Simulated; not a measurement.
# Sb on the P site in BP: how the atoms around it move

Sb on the P site in BP, a crystal with space group F4̄3m: neutral, in a supercell of 54 atoms. The atoms were relaxed with r²SCAN.

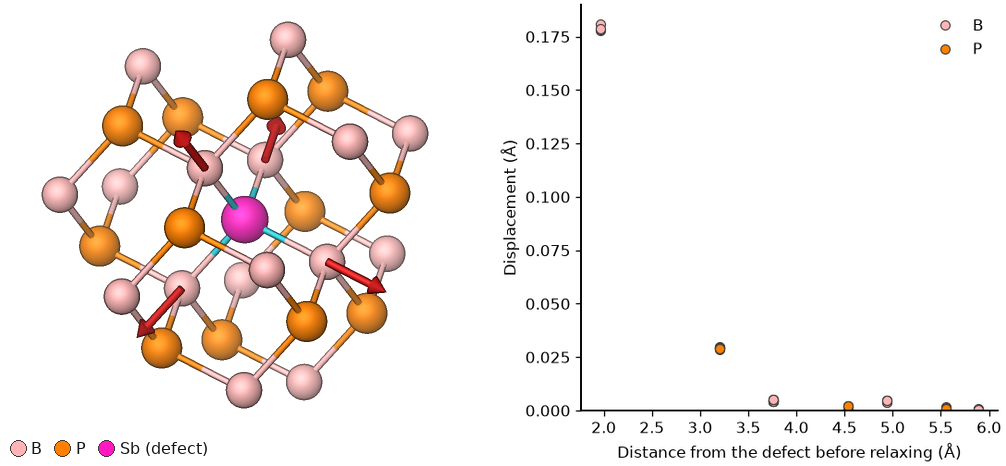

Left: the surroundings of the defect before relaxing, with arrows 8 times as long as the displacements. Right: how far each other atom moves.

The nearest neighbours of the Sb atom are four B. Their distance from it grows from 1.96 to 2.14 Å on average. The largest displacement of another atom is 0.18 Å; beyond 4.8 Å, half the shortest distance between a defect and its periodic image, no atom moves by more than 0.01 Å.

Cost of the run (relaxation of atoms, r2SCAN, B27SbP26, 54 atoms, k-mesh 2×2×2, cutoff 500 eV): 2.3 min of wall time on 4 threads of Arm Neoverse V1, shared host.
